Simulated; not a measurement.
**Optical response of a layer of MgVCl2O (model structure)**

Aim: how much light one layer of MgVCl2O (model structure) absorbs, and at which energies. The structure is a model built here, which may or may not match a known phase.

Method: DFT, PBE+U, plane-wave PAW, default files, scalar-relativistic, independent-particle optical response without local fields.

## Step 1: Set-up

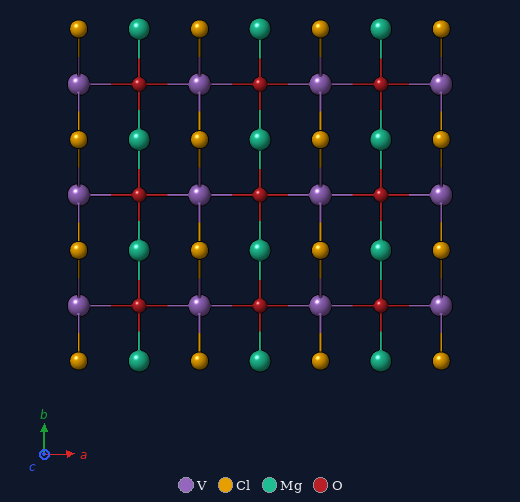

Start, viewed from above; vanadium purple, chlorine orange, magnesium teal, oxygen red. 3×3×1 cells are drawn. Some periodic images of atoms are drawn too.

The cell holds 5 atoms: 1 V, 2 Cl, 1 Mg and 1 O. Its edges and angles: a = 4.110 Å, b = 3.764 Å, c = 30.716 Å, α = 90.0°, β = 90.0°, γ = 90.0°. All Br replaced by Cl in a single layer of MgVBr2O. Vacuum lies along c. The height across the vacuum is the one that the program set for its solve, not the one typed.

## Step 2: Relaxation

The structure was built or cut out here, so it is relaxed before any spectrum is computed.

This step: DFT, PBE+U, plane-wave PAW, default files, scalar-relativistic, relaxation.

File input.yaml:

```yaml
crystal:
  lattice:
    - [4.10987586, 0.0, 0.0]
    - [0.00027743, 3.76410524, 0.0]
    - [0.0, 0.0, 19.65531238]
  atoms:
    - { symbol: V, position: [1.107e-05, 0.50011676, 0.5], spin: 2.0 }
    - { symbol: Cl, position: [0.0, 0.0, 0.41203586] }
    - { symbol: Cl, position: [2.213e-05, 0.00023353, 0.58796414] }
    - { symbol: Mg, position: [0.50001107, 0.00011676, 0.5] }
    - { symbol: O, position: [0.50001107, 0.50011676, 0.5] }
  periodic: [true, true, false]
magnetization:
  spin_polarized: true
kpoints:
  mp_grid: { grid: [7, 7, 1] }
scf:
  occupations: { method: fermi_dirac, width: 0.05 }
hamiltonian:
  xc: pbe
  pseudopotentials: { kind: paw }
  hubbard: [{ species: V, l: d, u_eff: 3.25 }]
output:
  forces: true
  stress: true
relax:
  f_tol: 0.02
  max_steps: 50
  cell: {}
```

Launch:

```bash
$ dft run input.yaml --threads 4 --pin off --max-ram 8192MiB --backend cpu --events-out ev --progress --plain --runs-dir out
```

Numbers of over 12 decimals in the logs are rounded to 6 here.

What it wrote:

```text
Warning: crystal.periodic: the lattice vector that does not repeat stood 0.000° off the slab's normal, 19.655 Å along it as the deck builds it. The run solves the slab on a vector along the normal, 30.716 Å long, with every atom where it was (on the deck's vector they left 16.20 Å outside them, and the widest stretch free of ions among them is 1.73 Å). A fractional position that the run reports is one of the run's ce [...]
crystal.periodic: the lattice vector that does not repeat stood 0.000° off the slab's normal, 19.655 Å along it as the deck builds it. The run solves the slab on a vector along the normal, 30.716 Å long, with every atom where it was (on the deck's vector they left 16.20 Å outside them, and the widest stretch free of ions among them is 1.73 Å). A fractional position that the run reports is one of the run's cell, which [...]
V: projections on atomic orbitals take those of the free atom [Ne] 3s2 3p6 3d3 4s2, of charge +0.00 (hamiltonian.pseudopotentials.projection_atoms); the dataset's partial waves leave at most 5.8e-7 of an orbital's norm unspanned inside its sphere
Cl: projections on atomic orbitals take those of the free atom [Ne] 3s2 3p5, of charge +0.00 (hamiltonian.pseudopotentials.projection_atoms); the dataset's partial waves leave at most 2.1e-7 of an orbital's norm unspanned inside its sphere
Mg: projections on atomic orbitals take those of the free atom [He] 2s2 2p6 3s2, of charge +0.00 (hamiltonian.pseudopotentials.projection_atoms); the dataset's partial waves leave at most 2.0e-8 of an orbital's norm unspanned inside its sphere
O: projections on atomic orbitals take those of the free atom [He] 2s2 2p4, of charge +0.00 (hamiltonian.pseudopotentials.projection_atoms); the dataset's partial waves leave at most 1.9e-8 of an orbital's norm unspanned inside its sphere
Engine: dft, x86_64-unknown-linux-gnu
Pseudopotentials: kind: paw
Pseudopotential: V, paw, valence charge 13, recommended cutoff 420 eV (normal), V.paw
Pseudopotential: Cl, paw, valence charge 7, recommended cutoff 420 eV (normal), Cl.paw
Pseudopotential: Mg, paw, valence charge 10, recommended cutoff 420 eV (normal), Mg.paw
Pseudopotential: O, paw, valence charge 6, recommended cutoff 420 eV (normal), O.paw
Functional definition: PBE
  parameter kappa = 0.804
  parameter beta = 0.066725
  exchange = pbe_x(kappa = kappa, mu = beta*pi^2/3)
  correlation = pbe_c(beta = beta)
Crystal: 5 atoms, lattice volume = 475.174 Å³
Basis set: ecut = 420 eV, 9311 PW (Γ), exchange–correlation on 60×54×432 points (8 copies of the dense FFT grid, shifted against one another)
Bands: 28, of which v1, the nominal top of the filled ones, is band 22 counted from 1 (21 counted from 0)
Symmetry: 2 space group operations
Space group: P-1 (ITA 2), of the structure as read, at distance tolerance 7.8e-5 Å
Magnetic group: BNS 2.4 (UNI 4), of the structure as read, at distance tolerance 7.8e-5 Å
k-points: 25 of 49
Non-local potential: V, projectors of the file, l = 0: 3, l = 1: 2, l = 2: 3, l = 3: 1
Non-local potential: Cl, projectors of the file, l = 0: 2, l = 1: 2, l = 2: 2
Non-local potential: Mg, projectors of the file, l = 0: 3, l = 1: 2, l = 2: 1
Non-local potential: O, projectors of the file, l = 0: 2, l = 1: 2, l = 2: 1
PAW form: soft (Blöchl's): semilocal exchange-correlation on the pseudo side does not see the compensation charge
PAW one-centre angular grid: V, 590 points (default); XC on 64 Gauss nodes
PAW one-centre angular grid: Cl, 110 points (default); XC on 64 Gauss nodes
PAW one-centre angular grid: Mg, 110 points (default); XC on 64 Gauss nodes
PAW one-centre angular grid: O, 110 points (default); XC on 64 Gauss nodes
Initial density: superposition of atomic densities (neutral atoms: chi_scale 0, normalization atom)
Starting moments: Σ|m| = 2 μB on 1 of 5 sites
Initial wavefunctions: pseudopotential atomic-orbital guess
Functional: x = pbe(κ = 0.804, μ = 0.219515), c = pbe(β = 0.066725)
SCF iter   1: F=—  HF=-7567.580468 eV  |F-HF|=—  |Δ(HF+E_count)|=         —  Δρ=2.81e-2 (↑2.81e-2 ↓2.28e-2)  dr2=1.01e1  dr2_m=9.09e-1  M=3.000 μB ∫|m|=3.178 μB  β_m=1.00  ethr=3.10e-3  ⟨swp⟩=18.5  Hψ=11251  notcnv=0
preconditioner: auto → Resta (q_TF=auto, 1.828 Å⁻¹)  ε∞=1.7  [insulator: Δε(μ)=0.223 eV  Ē_g=10.264 eV  σ=0.050 eV  W_gap=0.80  n_scr=48 (ndim 8)  ℏωp=8.5 eV  f_vac=0.782  D(μ)=0.32/eV (n_scr^D=2)  ε∞_Penn≈1.7  vacuum switching on, ρ_ref=7.6e-3 e/Å³]
spin=Collinear: Resta preconditioning applied to the charge; magnetization (m = ρ↑ − ρ↓) channel mixes plain (no charge-response kernel on spin).
SCF iter   2: F=—  HF=-7565.930145 eV  |F-HF|=—  |Δ(HF+E_count)|=    1.65e0  Δρ=8.33e-3 (↑8.33e-3 ↓6.85e-3)  dr2=1.13e0  dr2_m=9.10e-3  M=3.000 μB ∫|m|=3.197 μB  β_m=1.00  ethr=3.10e-3  ⟨swp⟩=4.4  Hψ=3812  notcnv=0  defer=53
SCF iter   3: F=—  HF=-7566.183714 eV  |F-HF|=—  |Δ(HF+E_count)|=   2.54e-1  Δρ=5.56e-3 (↑5.56e-3 ↓5.04e-3)  dr2=2.78e-1  dr2_m=2.31e-3  M=3.000 μB ∫|m|=3.175 μB  β_m=1.00  ethr=2.63e-3  ⟨swp⟩=3.0  Hψ=2690  notcnv=0  defer=49
SCF iter   4: F=—  HF=-7566.385538 eV  |F-HF|=—  |Δ(HF+E_count)|=   2.02e-1  Δρ=1.41e-3 (↑1.41e-3 ↓1.06e-3)  dr2=2.60e-2  dr2_m=4.02e-4  M=3.000 μB ∫|m|=3.158 μB  β_m=0.30  ethr=6.46e-4  ⟨swp⟩=4.3  Hψ=3572  notcnv=0  defer=47
SCF iter   5: F=—  HF=-7566.514526 eV  |F-HF|=—  |Δ(HF+E_count)|=   1.29e-1  Δρ=7.79e-4 (↑6.51e-4 ↓7.79e-4)  dr2=6.76e-3  dr2_m=2.88e-4  M=3.000 μB ∫|m|=3.148 μB  β_m=1.00  ethr=6.04e-5  ⟨swp⟩=2.8  Hψ=2869  notcnv=0  defer=47
SCF iter   6: F=—  HF=-7566.579836 eV  |F-HF|=—  |Δ(HF+E_count)|=   6.53e-2  Δρ=3.11e-4 (↑3.11e-4 ↓2.10e-4)  dr2=5.50e-4  dr2_m=5.31e-5  M=3.000 μB ∫|m|=3.137 μB  β_m=1.00  ethr=1.57e-5  ⟨swp⟩=2.6  Hψ=2870  notcnv=0  defer=47
SCF iter   7: F=—  HF=-7566.614248 eV  |F-HF|=—  |Δ(HF+E_count)|=   3.44e-2  Δρ=2.07e-4 (↑2.07e-4 ↓1.23e-4)  dr2=2.50e-4  dr2_m=2.04e-5  M=3.000 μB ∫|m|=3.129 μB  β_m=0.30  ethr=1.28e-6  ⟨swp⟩=2.6  Hψ=2733  notcnv=0  defer=47
Mixer restart at iter 7: flushing history
spin-set hold released at iteration 7 (site moments contracting): the magnetisation degrees of freedom join the quasi-Newton model from the next iteration; the mixer history was flushed
SCF iter   8: F=—  HF=-7566.631933 eV  |F-HF|=—  |Δ(HF+E_count)|=   1.77e-2  Δρ=1.97e-4 (↑1.97e-4 ↓8.62e-5)  dr2=1.65e-4  dr2_m=3.05e-5  M=3.000 μB ∫|m|=3.125 μB  β_m=0.65  ethr=5.82e-7  ⟨swp⟩=2.4  Hψ=2542  notcnv=0  defer=47
[...]
SCF iter   1: F=—  HF=-7567.452553 eV  |F-HF|=—  |Δ(HF+E_count)|=         —  Δρ=2.51e-2 (↑2.51e-2 ↓2.08e-2)  dr2=9.70e0  dr2_m=6.90e-1  M=3.000 μB ∫|m|=3.166 μB  β_m=1.00  ethr=3.10e-3  ⟨swp⟩=17.6  Hψ=10694  notcnv=0
preconditioner: auto → Resta (q_TF=auto, 1.801 Å⁻¹)  ε∞=1.7  [insulator: Δε(μ)=0.127 eV  Ē_g=10.000 eV  σ=0.050 eV  W_gap=0.56  n_scr=56 (ndim 8)  ℏωp=8.1 eV  f_vac=0.788  D(μ)=0.69/eV (n_scr^D=4)  ε∞_Penn≈1.7  vacuum switching on, ρ_ref=7.3e-3 e/Å³]
spin=Collinear: Resta preconditioning applied to the charge; magnetization (m = ρ↑ − ρ↓) channel mixes plain (no charge-response kernel on spin).
SCF iter   2: F=—  HF=-7566.033044 eV  |F-HF|=—  |Δ(HF+E_count)|=    1.42e0  Δρ=7.92e-3 (↑7.92e-3 ↓6.50e-3)  dr2=1.03e0  dr2_m=1.10e-2  M=3.000 μB ∫|m|=3.217 μB  β_m=1.00  ethr=3.10e-3  ⟨swp⟩=4.2  Hψ=3539  notcnv=0  defer=51
SCF iter   3: F=—  HF=-7566.382961 eV  |F-HF|=—  |Δ(HF+E_count)|=   3.50e-1  Δρ=5.34e-3 (↑5.34e-3 ↓4.79e-3)  dr2=2.90e-1  dr2_m=2.76e-3  M=3.000 μB ∫|m|=3.195 μB  β_m=1.00  ethr=2.39e-3  ⟨swp⟩=3.1  Hψ=2668  notcnv=0  defer=44
SCF iter   4: F=—  HF=-7566.608633 eV  |F-HF|=—  |Δ(HF+E_count)|=   2.26e-1  Δρ=1.27e-3 (↑1.27e-3 ↓9.56e-4)  dr2=1.91e-2  dr2_m=4.50e-4  M=3.000 μB ∫|m|=3.177 μB  β_m=0.30  ethr=6.75e-4  ⟨swp⟩=4.4  Hψ=3110  notcnv=0  defer=44
SCF iter   5: F=—  HF=-7566.750995 eV  |F-HF|=—  |Δ(HF+E_count)|=   1.42e-1  Δρ=6.52e-4 (↑5.56e-4 ↓6.52e-4)  dr2=5.49e-3  dr2_m=2.90e-4  M=3.000 μB ∫|m|=3.167 μB  β_m=1.00  ethr=4.45e-5  ⟨swp⟩=2.8  Hψ=3015  notcnv=0  defer=44
SCF iter   6: F=—  HF=-7566.821996 eV  |F-HF|=—  |Δ(HF+E_count)|=   7.10e-2  Δρ=3.98e-4 (↑3.98e-4 ↓2.46e-4)  dr2=1.15e-3  dr2_m=5.90e-5  M=3.000 μB ∫|m|=3.154 μB  β_m=0.30  ethr=1.28e-5  ⟨swp⟩=3.0  Hψ=2972  notcnv=0  defer=43
SCF iter   7: F=—  HF=-7566.859148 eV  |F-HF|=—  |Δ(HF+E_count)|=   3.72e-2  Δρ=2.25e-4 (↑2.25e-4 ↓1.66e-4)  dr2=4.28e-4  dr2_m=7.69e-5  M=3.000 μB ∫|m|=3.148 μB  β_m=0.30  ethr=2.66e-6  ⟨swp⟩=2.7  Hψ=2558  notcnv=0  defer=43
Mixer restart at iter 7: flushing history
spin-set hold released at iteration 7 (site moments contracting): the magnetisation degrees of freedom join the quasi-Newton model from the next iteration; the mixer history was flushed
SCF iter   8: F=—  HF=-7566.877939 eV  |F-HF|=—  |Δ(HF+E_count)|=   1.88e-2  Δρ=2.35e-4 (↑2.35e-4 ↓9.45e-5)  dr2=1.86e-4  dr2_m=8.08e-5  M=3.000 μB ∫|m|=3.142 μB  β_m=0.65  ethr=9.96e-7  ⟨swp⟩=2.8  Hψ=2612  notcnv=0  defer=43
SCF iter   9: F=—  HF=-7566.898156 eV  |F-HF|=—  |Δ(HF+E_count)|=   2.02e-2  Δρ=3.86e-4 (↑3.20e-4 ↓3.86e-4)  dr2=2.09e-3  dr2_m=3.10e-5  M=3.000 μB ∫|m|=3.128 μB  β_m=0.50  ethr=4.33e-7  ⟨swp⟩=3.8  Hψ=3337  notcnv=0  defer=43
SCF iter  10: F=—  HF=-7566.897675 eV  |F-HF|=—  |Δ(HF+E_count)|=   4.81e-4  Δρ=9.15e-5 (↑9.15e-5 ↓5.50e-5)  dr2=8.51e-6  dr2_m=2.31e-5  M=3.000 μB ∫|m|=3.127 μB  β_m=0.75  ethr=4.33e-7  ⟨swp⟩=3.0  Hψ=2862  notcnv=0  defer=45
SCF iter  11: F=—  HF=-7566.897717 eV  |F-HF|=—  |Δ(HF+E_count)|=   4.25e-5  Δρ=3.45e-5 (↑3.45e-5 ↓2.27e-5)  dr2=9.74e-7  dr2_m=3.61e-6  M=3.000 μB ∫|m|=3.124 μB  β_m=0.87  ethr=1.98e-8  ⟨swp⟩=3.0  Hψ=2899  notcnv=0  defer=45
SCF iter  12: F=—  HF=-7566.897724 eV  |F-HF|=—  |Δ(HF+E_count)|=   7.18e-6  Δρ=1.21e-5 (↑1.21e-5 ↓6.12e-6)  dr2=1.03e-6  dr2_m=1.73e-7  M=3.000 μB ∫|m|=3.123 μB  β_m=0.81  ethr=2.26e-9  ⟨swp⟩=3.1  Hψ=2960  notcnv=0  defer=45
SCF iter  13: F=—  HF=-7566.897724 eV  |F-HF|=—  |Δ(HF+E_count)|=   7.52e-8  Δρ=6.05e-6 (↑6.05e-6 ↓2.28e-6)  dr2=2.92e-7  dr2_m=2.92e-8  M=3.000 μB ∫|m|=3.123 μB  β_m=0.80  ethr=2.26e-9  ⟨swp⟩=2.6  Hψ=2523  notcnv=0  defer=45
iter 14 met the thresholds in force, and the SCF goes on: an eigenvalue changes by 0.97 meV, over its tolerance of 0.50 meV (output.eigenvalues, Limitations)
SCF iter  14: F=-7566.897724 eV  HF=-7566.897724 eV  |F-HF|=2.17e-8  |Δ(HF+E_count)|=   3.12e-8  Δρ=2.10e-6 (↑2.10e-6 ↓1.24e-6)  dr2=4.65e-8  dr2_m=5.24e-9  M=3.000 μB ∫|m|=3.123 μB  β_m=0.77  ethr=2.33e-10  ⟨swp⟩=3.9  Hψ=3582  notcnv=0
iter 15 met the thresholds in force, and the SCF goes on: an eigenvalue changes by 0.10 meV, over its tolerance of 0.06 meV (output.eigenvalues, Limitations)
SCF iter  15: F=-7566.897724 eV  HF=-7566.897724 eV  |F-HF|=2.02e-9  |Δ(HF+E_count)|=   1.18e-8  Δρ=8.21e-7 (↑8.21e-7 ↓3.33e-7)  dr2=1.74e-9  dr2_m=1.31e-9  M=3.000 μB ∫|m|=3.123 μB  β_m=1.00  ethr=1.08e-10  ⟨swp⟩=1.5  Hψ=4524  notcnv=0
Mixer restart at iter 15: flushing history
SCF iter  16: F=-7566.897724 eV  HF=-7566.897724 eV  |F-HF|=3.94e-9  |Δ(HF+E_count)|=   5.63e-9  Δρ=4.90e-7 (↑4.90e-7 ↓3.70e-7)  dr2=5.33e-9  dr2_m=2.66e-10  M=3.000 μB ∫|m|=3.123 μB  ethr=4.04e-12  ⟨swp⟩=1.3  Hψ=4703  notcnv=0
SCF 1 converged in 16 iterations: F = -7566.897724 eV  dr2 = 5.33e-9
a single-point calculation of the run's input, under the relaxation's own `scf.mixing.negative_modes` where the relaxation goes by `scf.lower_state_search: light` itself or types `scf.max_iter`, was made at the relaxed geometry, from the atoms, in 16 SCF iterations in all. It converged +0.0 meV from the relaxation's final energy, with moments (2.24, 0.00, 0.00, 0.00, 0.03 Bohr magnetons, atom by atom), which does not count as lower, and the relaxation's result stands. No further magnetic order was relaxed to its end, and one can end lower (see `relax.adjacent_minimum`).
SCF converged after 8 iterations
Magnetization: 3.0000 μB (23.0000 up, 20.0000 down)
Absolute magnetization: 3.1226 μB (∫|ρ↑−ρ↓|, with the PAW one-centre terms)
Spin contamination: 0.0095 ħ² per cell (⟨S²⟩ above its minimum at these occupations)
Per-site moments (μB) at R_I (Å): [(2.243028, 0.888275), (-0.00311724, 1.055017), (-0.00311724, 1.055017), (0.00215723, 0.809141), (0.032274, 0.809141)]
Free energy (F): -7566.897724 eV
Harris-Foulkes:  -7566.897724 eV  (|F-HF|=1.37e-8)
Internal energy: -7566.897724 eV  (E = F + TS)
E sigma→0 (E₀):  -7566.897724 eV
Fermi energy:    -3.870313 eV
--- Per-component energies (eV) ---
  E_band       = -1148.989002
  E_kinetic    = 908.680337
  E_local      = -68004.707196  (includes V_loc(G=0)·N_el)
  E_nonlocal   = 161.224953
  E_hartree    = 33294.984090
  E_xc         = -446.486778
  E_vxc        = -539.479546  (∫ρ·V_xc dr)
  E_hubbard    = 0.991772  (on-site DFT+U / exact-exchange correction)
  E_vhub       = -3.905738  (the Hubbard potential's part of the band-sum identity)
  E_paw        = -2886.024799  (= ΣΔE_a)
  E_vpaw       = -260.772876  (= ΣTr[D̂ρ^β])
  E_aug_tail   = 0.002913  (compensation charges beyond the density's cutoff)
  E_ewald      = 29404.436985
  E_smearing   = -0.000000  (= −TS)
  E_closure    = 0.000000  (closes the sum)
  Σ components = -7566.897724   (vs F -7566.897724, Δ=0.00e0)
--- Forces (eV/Å), atoms counted from 1 ---
  atom   1  V      0.00000000     0.00000000     0.00000000
  atom   2  Cl    -0.00000000     0.00000473     0.00008404
  atom   3  Cl     0.00000000    -0.00000473    -0.00008404
  atom   4  Mg     0.00000000     0.00000000     0.00000000
  atom   5  O      0.00000000     0.00000000     0.00000000
  max |Σ_I F_I| component: 0.00e0 eV/Å
--- 2D stress c σ (N/m, compression-positive) ---
        0.012237      -0.000008       0.000000
       -0.000008       0.011150       0.000000
        0.000000       0.000000       0.000000
  P = ½ c Tr σ = 0.0117 N/m
--- Relaxed structure (6 steps of the walk, 6 accepted, 2 SCFs on fresh bases) ---
  F+E_penalty+E_count = -7566.89772442 eV   max|allowed force component| = 8.404e-5 eV/Å   (the final SCF, on the basis selected at the relaxed cell)
  cell:  # Å, volume = 518.9742 Å³
    - [4.306786, -0.000158608, 0]
    - [0.000145458, 3.923105, 0]
    - [0, 0, 30.715851]
  atoms:
    - { symbol: V, position: [1.1068000000022968e-5, 0.500117, 0.319954] }
    - { symbol: Cl, position: [1.1063850478176972e-5, 0.000116466, 0.266520] }
    - { symbol: Cl, position: [1.1072149521868965e-5, 0.000117058, 0.373387] }
    - { symbol: Mg, position: [0.500011, 0.000116762, 0.319954] }
    - { symbol: O, position: [0.500011, 0.500116762, 0.319954] }
```

Elapsed: 1.8 min, on 4 threads of Intel Xeon Platinum 8488C (Sapphire Rapids), shared host; peak memory 1.5 GiB; 6.2 min of CPU time.

With the open boundary the program solves in a cell lengthened to 30.7 Å along the normal; volumes below are of that cell.

The steps of the relaxation:

```csv
step,energy less that of the first step (eV),largest force component (eV/Å),volume (Å³)
1,0.0000,0.2865,475.17
2,-0.1772,0.1149,495.45
3,-0.2324,0.0712,513.40
4,-0.2348,0.0070,517.90
5,-0.2349,0.0000,517.84
6*,-0.2471,0.0002,517.84
7,-0.2471,0.0000,518.97
8*,-0.2473,0.0001,518.97
8*,-0.2473,0.0001,518.97
```

Relaxation steps marked * repeat the geometry before them on a plane-wave basis chosen anew for their cell, so energy and pressure can jump there.

The run keeps the 2 symmetry operations that it works with, so distortions that break them were not tested.

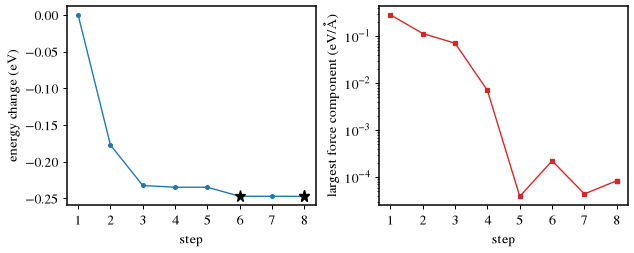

Energy and largest force along the relaxation. Stars mark steps on a basis chosen anew.

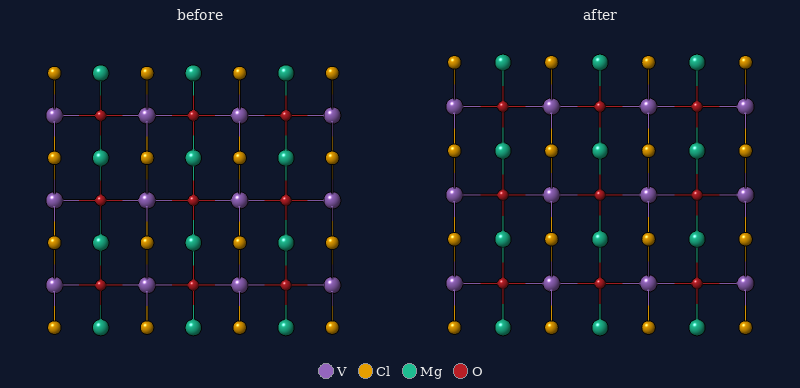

Before and after, at one scale.

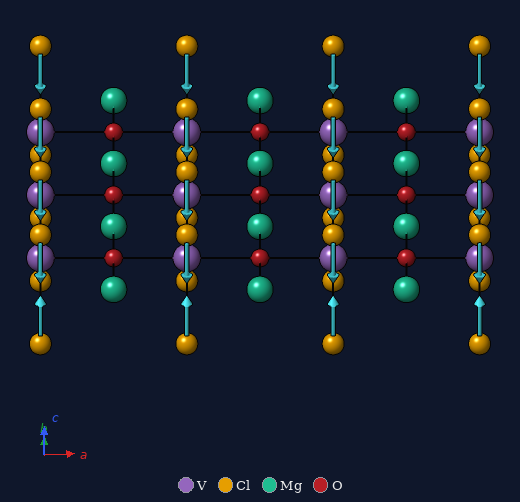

Displacements in the relaxation, exaggerated, measured against the changing cell; the longest in the cell stands for 0.09 Å. 3×3×1 cells are drawn. Some periodic images of atoms are drawn too.

```csv
cell as run,before,after,change
a (Å),4.110,4.307,+4.8 %
b (Å),3.764,3.923,+4.2 %
```

The atoms that moved most (Å, along periodic axes as changes of fractional coordinates times the final cell, across vacuum about the mean position):

```
atom     dx     dy      dz  length
 Cl3  0.000  0.000  -0.088   0.088
 Cl2  0.000  0.000   0.088   0.088
```

The relaxed structure:

```cif
data_structure
_symmetry_space_group_name_H-M 'P 1'
_symmetry_Int_Tables_number 1
_cell_length_a 4.3068
_cell_length_b 3.9231
_cell_length_c 30.7159
_cell_angle_alpha 90.000
_cell_angle_beta 90.000
_cell_angle_gamma 90.000
_cell_volume 518.97
loop_
_atom_site_label
_atom_site_type_symbol
_atom_site_fract_x
_atom_site_fract_y
_atom_site_fract_z
_atom_site_occupancy
V1 V 0.00001 0.50012 0.31995 1
Cl2 Cl 0.00001 0.00012 0.26652 1
Cl3 Cl 0.00001 0.00012 0.37339 1
Mg4 Mg 0.50001 0.00012 0.31995 1
O5 O 0.50001 0.50012 0.31995 1
```

The relaxation ends with a largest force component of 8.4e-5 eV/Å.

(Continued in part 2 of 2.)

[Logs are printed without paths, hosts, clocks, repeated set-up lines and the standing remarks that a program may print on its own settings, such as how far it seeks lower states.]

[Hosts, paths, dates, database ids (printed as entryN), source tags and the programs' standing remarks are cut or masked in the printed files.]
